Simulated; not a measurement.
# Sr₂RuO₄: which moments are parallel?

Sr₂RuO₄, tetragonal, space group I4/mmm (No. 139). Collinear spins, PBEsol+U. Red arrows stand for moments up, blue ones for moments down; the arrows' direction in space is only a way to draw them. Other atoms are drawn small. Thin lines mark a cell that repeats in the calculation.

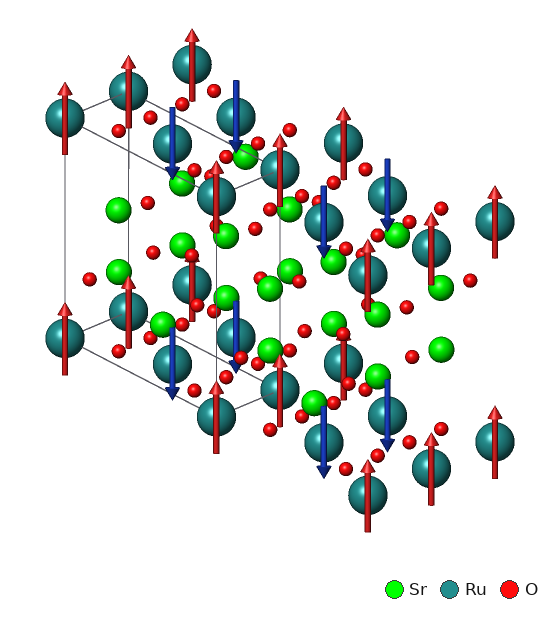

The Ru atoms carry 0.53 μB each, as the program attributes them to the atoms. Counted once each, as many moments point up as down, so the order is antiferromagnetic; the picture shows some atoms more than once. Seen from any one Ru atom, all four Ru at 3.87 Å are antiparallel; all four Ru at 5.47 Å are parallel; of the 8 Ru at 6.92 Å, 4 are parallel and 4 antiparallel. Whether this order is the lowest in energy takes runs of other orders to tell.

Measured cost: 75 s on 4 threads of Arm Neoverse V2, shared host (SCF, PBEsol+U, spin-polarised, Sr2RuO4, 14 atoms, k-mesh 12×12×6, cutoff 420 eV).
